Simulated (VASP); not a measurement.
# Atoms in Te

Te in the monoclinic space group C2/m; a = 7.435 Å, b = 4.274 Å, c = 5.801 Å and β = 90.5°. Cell and atoms were relaxed with LDA in VASP.

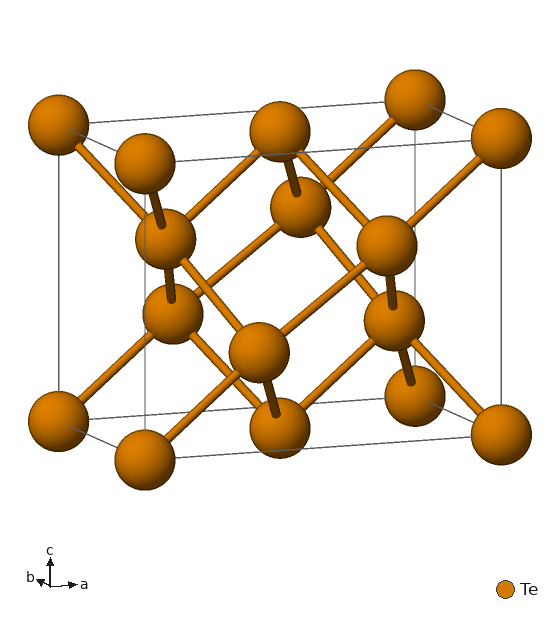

The frame is the conventional cell.

Each Te has six Te neighbours, 3.06–3.27 Å away, at the corners of a distorted octahedron. Taken together, the bonds run through the whole crystal in three dimensions.

With 6 formula units in a cell of 184.3 Å³ the density is 6.90 g/cm³. Te normally takes another structure (P3₁21).

The run (VASP, cell relaxation, LDA, Te, 3 atoms, k-mesh 7×7×5, cutoff 400 eV) took 2.4 min on 4 MPI ranks of Intel Xeon Platinum 8259CL at 2.50GHz (Skylake/Cascade Lake), shared host.
